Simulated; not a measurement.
# Neighbours in TiSb, shell by shell

TiSb, hexagonal, space group P6₃/mmc (No. 194), a = 4.051 Å and c = 6.246 Å. Cell and atoms were relaxed with PBE.

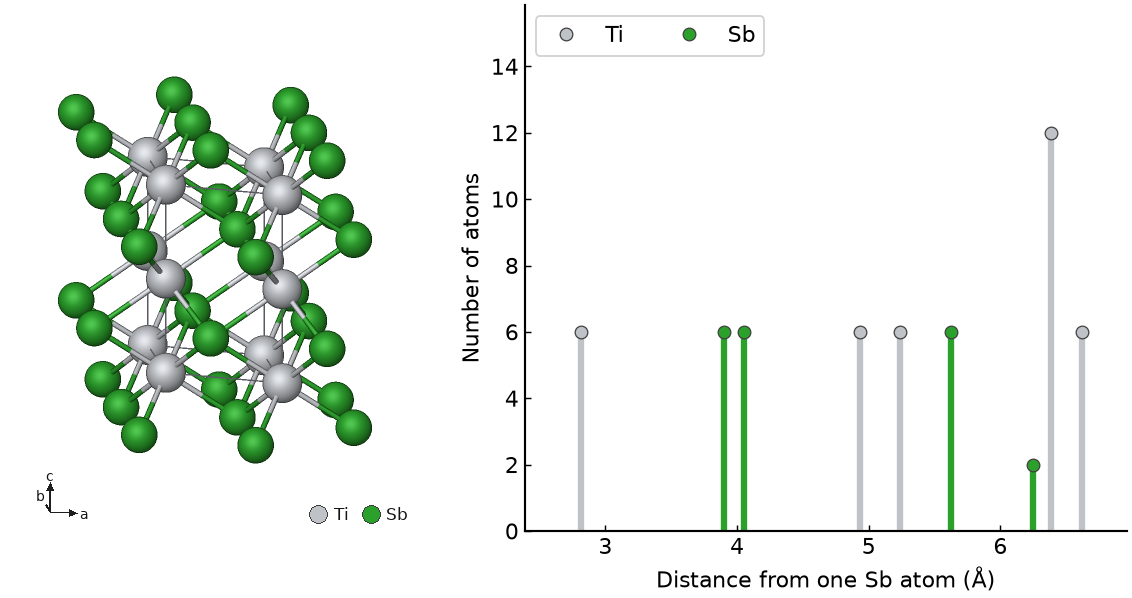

Counting outward from one Sb, the atoms come in shells: 6 Ti at 2.81 Å, 6 Sb at 3.90 Å, 6 Sb at 4.05 Å and 6 Ti at 4.93 Å. A pair distribution function has its peaks at these distances, each broadened by the atoms' motion. The nearest other Sb atoms lie 3.90 Å away, 1.39 times as far as the first shell.

| distance (Å) | element | atoms |
| --- | --- | --- |
| 2.812 | Ti | 6 |
| 3.902 | Sb | 6 |
| 4.051 | Sb | 6 |
| 4.931 | Ti | 6 |
| 5.236 | Ti | 6 |
| 5.624 | Sb | 6 |
| 6.246 | Sb | 2 |
| 6.382 | Ti | 12 |
| 6.620 | Ti | 6 |

Run time: 17 s on 4 threads of Arm Neoverse V1, shared host (cell relaxation, PBE, TiSb, 4 atoms, k-mesh 12×12×6, cutoff 420 eV).
